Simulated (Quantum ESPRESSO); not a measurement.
## NaI (Fm-3m): potentials for phonons

Wanted: the same phonon run on NaI (Fm-3m) at several levels.

Calculated with Quantum ESPRESSO 7.5; DFT LDA, scalar-relativistic, plane waves, PseudoDojo norm-conserving pseudopotentials.

### Step 1. The structure

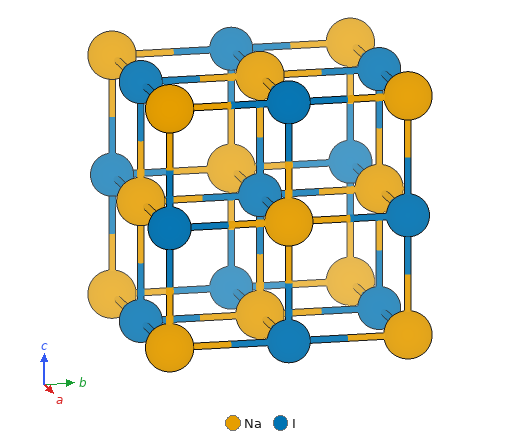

Start, viewed slightly off an axis; sodium orange, iodine blue. This picture shows the conventional cell, with its axes. Some periodic images of atoms are drawn too.

### Step 2. A first look

A cheap run with smearing and empty bands tells whether the crystal has a gap, which decides between fixed occupations and smearing later on.

Contents of probe.in:

```
 &control
    calculation='scf',
    prefix='x',
    outdir='./tmp',
    pseudo_dir='./pseudo',
    tprnfor=.true.,
    tstress=.true.,
    verbosity='high',
 /
 &system
    ibrav=0,
    nat=2,
    ntyp=2,
    ecutwfc=88.0,
    occupations='smearing',
    smearing='gaussian',
    degauss=0.01,
 /
 &electrons
    conv_thr=1.0d-07,
    mixing_beta=0.7,
    electron_maxstep=100,
 /
ATOMIC_SPECIES
 Na     22.9898  Na.upf
 I     126.9045  I.upf
CELL_PARAMETERS angstrom
    -3.236400000    0.000000000    3.236400000
     0.000000000    3.236400000    3.236400000
    -3.236400000    3.236400000    0.000000000
ATOMIC_POSITIONS crystal
 Na     0.000000000   0.000000000   0.000000000
 I      0.500000000   0.500000000   0.500000000
K_POINTS automatic
 6 6 6 0 0 0
```

On the command line:

```bash
$ OMP_NUM_THREADS=1 mpirun -n 4 pw.x -nk 4 -in probe.in > probe.out
```

Log:

```text
[banners, grids, parts of the stress and lines that vanish by symmetry left out]
Program PWSCF v.7.5
     Message from routine setup:
     using ibrav=0 with symmetry is DISCOURAGED, use correct ibrav instead
[...]
kinetic-energy cutoff     =      88.0000  Ry
     charge density cutoff     =     352.0000  Ry
     scf convergence threshold =      1.0E-07
[...]
Exchange-correlation= SLA  PW   NOGX NOGC
                           (   1   4   0   0   0   0   0)
[...]
48 Sym. Ops., with inversion, found
[...]
(     0          1          0      )
                  (     0          0          1      )
[...]
(  0.0000000  1.0000000  0.0000000 )
                  ( -0.0000000 -0.0000000  1.0000000 )
[...]
(     1          0         -1      )
                  (     0          0         -1      )
[...]
( -0.0000000 -1.0000000 -0.0000000 )
[...]
(     0          1         -1      )
                  (     0          1          0      )
[...]
( -1.0000000  0.0000000  0.0000000 )
                  (  0.0000000  1.0000000 -0.0000000 )
[...]
number of k points=    16  Gaussian smearing, width (Ry)=  0.0100
[...]
End of self-consistent calculation
[...]
the Fermi energy is     4.0231 ev
!    total energy              =    -117.44288913 Ry
[...]
convergence has been achieved in   5 iterations
[...]
atom    1 type  1   force =    -0.00000000   -0.00000000    0.00000000
     atom    2 type  2   force =     0.00000000    0.00000000    0.00000000
[...]
Total force =     0.000000     Total SCF correction =     0.000000
[...]
total   stress  (Ry/bohr**3)                   (kbar)     P=      -16.29
[...]
XML data file, charge density, pseudopotentials, collected wavefunctions

   JOB DONE.
```

Wall time 7.2 s (4 MPI ranks of Intel Xeon at 2.70GHz, shared host).

Read from the output:

- volume per atom: 33.90 Å³
- pressure: -1.629 GPa
- gap on the k-mesh: 3.329 eV

A gap of 3.3 eV opens on this mesh, so the crystal is taken as an insulator; the start stands at -1.6 GPa.

### Step 3. Relaxing the cell and atoms

Frequencies change by per cents with a per cent of volume, so the structure is first brought to rest at this level of theory.

Contents of relax.in:

```
 &control
    calculation='vc-relax',
    prefix='x',
    outdir='./tmp',
    pseudo_dir='./pseudo',
    tprnfor=.true.,
    tstress=.true.,
    forc_conv_thr=2.0d-05,
    etot_conv_thr=1.0d-07,
    nstep=40,
 /
 &system
    ibrav=0,
    nat=2,
    ntyp=2,
    ecutwfc=88.0,
    occupations='fixed',
    nbnd=10,
 /
 &electrons
    conv_thr=1.0d-11,
    mixing_beta=0.7,
    electron_maxstep=100,
 /
 &ions
 /
 &cell
    press_conv_thr=0.2,
 /
ATOMIC_SPECIES
 Na     22.9898  Na.upf
 I     126.9045  I.upf
CELL_PARAMETERS angstrom
    -3.236400000    0.000000000    3.236400000
     0.000000000    3.236400000    3.236400000
    -3.236400000    3.236400000    0.000000000
ATOMIC_POSITIONS crystal
 Na     0.000000000   0.000000000   0.000000000
 I      0.500000000   0.500000000   0.500000000
K_POINTS automatic
 8 8 8 0 0 0
```

On the command line:

```bash
$ OMP_NUM_THREADS=1 mpirun -n 4 pw.x -nk 4 -in relax.in > relax.out
```

Log:

```text
[banners, grids, parts of the stress and lines that vanish by symmetry left out]
[banner, memory and clock lines left out]
Program PWSCF v.7.5

[...]
kinetic-energy cutoff     =      88.0000  Ry
     charge density cutoff     =     352.0000  Ry
     scf convergence threshold =      1.0E-11
[...]
energy convergence thresh.=      1.0E-07
     force convergence thresh. =      2.0E-05
     press convergence thresh. =      2.0E-01
     Exchange-correlation= SLA  PW   NOGX NOGC
                           (   1   4   0   0   0   0   0)
[...]
48 Sym. Ops., with inversion, found
[...]
number of k points=    29
[...]
End of self-consistent calculation
[...]
highest occupied, lowest unoccupied level (ev):     1.5404    4.8699
!    total energy              =    -117.44290246 Ry
[...]
convergence has been achieved in  10 iterations
[...]
atom    1 type  1   force =     0.00000000    0.00000000    0.00000000
     atom    2 type  2   force =     0.00000000    0.00000000    0.00000000
     Total force =     0.000000     Total SCF correction =     0.000000
[...]
total   stress  (Ry/bohr**3)                   (kbar)     P=      -16.19
[...]
number of bfgs steps    =   0
[...]
CELL_PARAMETERS (angstrom)
[...]
ATOMIC_POSITIONS (crystal)
Na               0.0000000000        0.0000000000        0.0000000000
I                0.5000000000        0.5000000000        0.5000000000
[...]
New effective cutoffs (rho, wfc):  353.41   88.48
[...]
End of self-consistent calculation
[...]
highest occupied, lowest unoccupied level (ev):     1.6061    4.9570
!    total energy              =    -117.44330367 Ry
[...]
convergence has been achieved in   7 iterations
[...]
atom    1 type  1   force =    -0.00000000   -0.00000000   -0.00000000
     atom    2 type  2   force =     0.00000000    0.00000000    0.00000000
     Total force =     0.000000     Total SCF correction =     0.000000
[...]
total   stress  (Ry/bohr**3)                   (kbar)     P=      -15.14
[...]
number of bfgs steps    =   1
[...]
WARNING: bfgs curvature condition failed, Theta= 0.860
[...]
CELL_PARAMETERS (angstrom)
[...]
ATOMIC_POSITIONS (crystal)
Na               0.0000000000       -0.0000000000        0.0000000000
I                0.5000000000        0.5000000000        0.5000000000
[...]
New effective cutoffs (rho, wfc):  356.35   89.22
[...]
End of self-consistent calculation
[...]
highest occupied, lowest unoccupied level (ev):     1.7062    5.0902
!    total energy              =    -117.44384959 Ry
[...]
convergence has been achieved in   8 iterations
[...]
atom    1 type  1   force =     0.00000000    0.00000000    0.00000000
     atom    2 type  2   force =     0.00000000   -0.00000000    0.00000000
     Total force =     0.000000     Total SCF correction =     0.000000
[...]
total   stress  (Ry/bohr**3)                   (kbar)     P=      -13.46
[...]
number of bfgs steps    =   2
[...]
CELL_PARAMETERS (angstrom)
[...]
ATOMIC_POSITIONS (crystal)
[...]
New effective cutoffs (rho, wfc):  360.84   90.34
[...]
End of self-consistent calculation
[...]
Total force =     0.000000     Total SCF correction =     0.000000
[...]
total   stress  (Ry/bohr**3)                   (kbar)     P=       -6.03
[...]
number of bfgs steps    =   4
[...]
CELL_PARAMETERS (angstrom)
[...]
ATOMIC_POSITIONS (crystal)
[...]
New effective cutoffs (rho, wfc):  376.48   94.26
[...]
highest occupied, lowest unoccupied level (ev):     2.4115    6.0358
!    total energy              =    -117.44551563 Ry
[...]
convergence has been achieved in   8 iterations
[...]
atom    1 type  1   force =    -0.00000000   -0.00000000    0.00000000
     atom    2 type  2   force =    -0.00000000    0.00000000   -0.00000000
     Total force =     0.000000     Total SCF correction =     0.000000
[...]
total   stress  (Ry/bohr**3)                   (kbar)     P=        0.82
[...]
number of bfgs steps    =   5
[...]
CELL_PARAMETERS (angstrom)
[...]
ATOMIC_POSITIONS (crystal)
[...]
New effective cutoffs (rho, wfc):  375.43   94.00
[...]
highest occupied, lowest unoccupied level (ev):     2.3740    5.9852
!    total energy              =    -117.44552014 Ry
[...]
convergence has been achieved in   7 iterations
[...]
atom    1 type  1   force =     0.00000000    0.00000000    0.00000000
     atom    2 type  2   force =    -0.00000000   -0.00000000   -0.00000000
     Total force =     0.000000     Total SCF correction =     0.000000
[...]
total   stress  (Ry/bohr**3)                   (kbar)     P=       -0.05
[...]
number of bfgs steps    =   6
[...]
CELL_PARAMETERS (angstrom)
[...]
ATOMIC_POSITIONS (crystal)
[...]
New effective cutoffs (rho, wfc):  375.49   94.01
[...]
End of self-consistent calculation
[...]
highest occupied, lowest unoccupied level (ev):     2.3761    5.9881
!    total energy              =    -117.44552015 Ry
[...]
convergence has been achieved in   4 iterations
[...]
atom    1 type  1   force =    -0.00000000   -0.00000000   -0.00000000
     atom    2 type  2   force =     0.00000000    0.00000000    0.00000000
     Total force =     0.000000     Total SCF correction =     0.000000
[...]
total   stress  (Ry/bohr**3)                   (kbar)     P=       -0.00
[...]
bfgs converged in   8 scf cycles and   7 bfgs steps
[...]
End of BFGS Geometry Optimization
     Final enthalpy           =    -117.4455201530 Ry
     File ./tmp/x.bfgs deleted, as requested
[...]
CELL_PARAMETERS (angstrom)
[...]
ATOMIC_POSITIONS (crystal)
Na               0.0000000000        0.0000000000       -0.0000000000
I                0.5000000000        0.5000000000        0.5000000000
[...]
Final scf calculation at the relaxed structure.
[...]
kinetic-energy cutoff     =      88.0000  Ry
     charge density cutoff     =     352.0000  Ry
     scf convergence threshold =      1.0E-13
[...]
press convergence thresh. =      2.0E-01
     Exchange-correlation= SLA  PW   NOGX NOGC
                           (   1   4   0   0   0   0   0)
[...]
48 Sym. Ops., with inversion, found
[...]
number of k points=    29
[...]
c_bands:  1 eigenvalues not converged
     c_bands:  1 eigenvalues not converged
     c_bands:  1 eigenvalues not converged
     c_bands:  1 eigenvalues not converged
[...]
End of self-consistent calculation
[...]
highest occupied, lowest unoccupied level (ev):     2.3761    5.9881
!    total energy              =    -117.44550307 Ry
[...]
convergence has been achieved in  10 iterations
[...]
atom    1 type  1   force =     0.00000000    0.00000000   -0.00000000
     atom    2 type  2   force =     0.00000000    0.00000000    0.00000000
     Total force =     0.000000     Total SCF correction =     0.000000
[...]
total   stress  (Ry/bohr**3)                   (kbar)     P=        0.01
[...]
XML data file, charge density, pseudopotentials, collected wavefunctions
```

Wall time 1.7 min (4 MPI ranks); 6.9 min of CPU time.

Relaxation path:

| step | energy less that of the first step (eV) | largest force (eV/Å) | pressure (GPa) | volume (Å³) |
| --- | --- | --- | --- | --- |
| 1 | 0.0000 | 0.0000 | -1.62 | 67.80 |
| 2 | -0.0055 | 0.0000 | -1.51 | 67.24 |
| 3 | -0.0129 | 0.0000 | -1.35 | 66.41 |
| 4 | -0.0222 | 0.0000 | -1.07 | 65.17 |
| 5 | -0.0318 | 0.0000 | -0.60 | 63.35 |
| 6 | -0.0356 | 0.0000 | 0.08 | 61.16 |
| 7 | -0.0356 | 0.0000 | -0.01 | 61.41 |
| 8 | -0.0356 | 0.0000 | 0.00 | 61.40 |
| 9 | -0.0354 | 0.0000 | 0.00 | 61.40 |

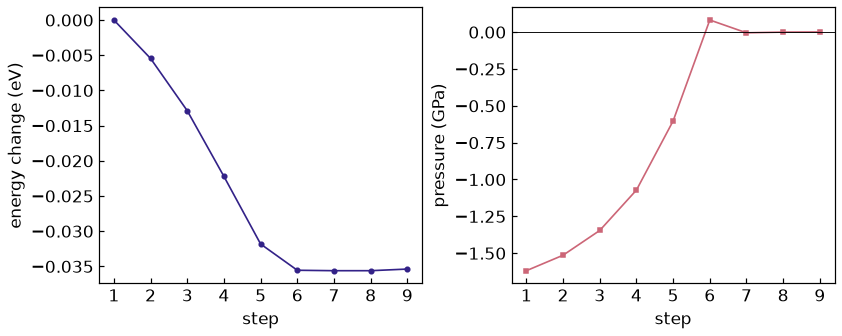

Energy and pressure along the relaxation.

| conventional cell, symmetrised | before | after | change |
| --- | --- | --- | --- |
| a (Å) | 6.473 | 6.262 | -3.3 % |
| b (Å) | 6.473 | 6.262 | -3.3 % |
| c (Å) | 6.473 | 6.262 | -3.3 % |
| volume (Å³/atom) | 33.90 | 30.70 | -9.4 % |

Final coordinates:

```
Na I
1.0
    -3.13115    0.00000    3.13115
     0.00000    3.13115    3.13115
    -3.13115    3.13115    0.00000
Na I
1 1
Direct
  0.00000 0.00000 0.00000
  0.50000 0.50000 0.50000
```

The last row of the table of steps is pw.x's closing run on a basis chosen anew for the final cell, so its energy can jump.

This step gave:

```
volume per atom   : 30.70 Å³
pressure          : 0.001 GPa
gap on the k-mesh : 3.612 eV
```

The volume changes by -9.4 % from the cell with which this run began.

### Step 4. Self-consistent run for the response

Perturbation theory inherits every error of the wavefunctions, so the threshold is set near the limit of the arithmetic. With a gap, occupations are fixed, which also allows the response to an electric field.

Contents of scf.in:

```
 &control
    calculation='scf',
    prefix='x',
    outdir='./tmp',
    pseudo_dir='./pseudo',
    tprnfor=.true.,
    tstress=.true.,
 /
 &system
    ibrav=0,
    nat=2,
    ntyp=2,
    ecutwfc=88.0,
    occupations='fixed',
    nbnd=10,
 /
 &electrons
    conv_thr=1.0d-12,
    mixing_beta=0.7,
    electron_maxstep=100,
 /
ATOMIC_SPECIES
 Na     22.9898  Na.upf
 I     126.9045  I.upf
CELL_PARAMETERS angstrom
    -3.131149700    0.000000000    3.131149700
     0.000000000    3.131149700    3.131149700
    -3.131149700    3.131149700    0.000000000
ATOMIC_POSITIONS crystal
 Na     0.000000000   0.000000000   0.000000000
 I      0.500000000   0.500000000   0.500000000
K_POINTS automatic
 8 8 8 0 0 0
```

On the command line:

```bash
$ OMP_NUM_THREADS=1 mpirun -n 4 pw.x -nk 4 -in scf.in > scf.out
```

Log:

```text
[banners, grids, parts of the stress and lines that vanish by symmetry left out]
[banner, memory and clock lines left out]
Program PWSCF v.7.5

[...]
kinetic-energy cutoff     =      88.0000  Ry
     charge density cutoff     =     352.0000  Ry
     scf convergence threshold =      1.0E-12
[...]
Exchange-correlation= SLA  PW   NOGX NOGC
                           (   1   4   0   0   0   0   0)
[...]
48 Sym. Ops., with inversion, found
[...]
number of k points=    29
[...]
End of self-consistent calculation
[...]
highest occupied, lowest unoccupied level (ev):     2.3761    5.9881
!    total energy              =    -117.44550307 Ry
[...]
convergence has been achieved in  10 iterations
[...]
atom    1 type  1   force =     0.00000000    0.00000000    0.00000000
     atom    2 type  2   force =    -0.00000000   -0.00000000   -0.00000000
     Total force =     0.000000     Total SCF correction =     0.000000
[...]
total   stress  (Ry/bohr**3)                   (kbar)     P=        0.01
[...]
XML data file, charge density, pseudopotentials, collected wavefunctions
```

Elapsed: 14 s, on 4 MPI ranks.

The cell stands at 0.001 GPa, close enough for phonons.

(Continued in part 2 of 3.)

[Host names and launcher messages were left out of these logs when they were recorded.]

[Logs are printed without paths, hosts, clocks, repeated set-up lines and the standing remarks that a program may print on its own settings, such as how far it seeks lower states.]

[Hosts, paths, dates, database ids (printed as entryN), source tags and the programs' standing remarks are cut or masked in the printed files.]
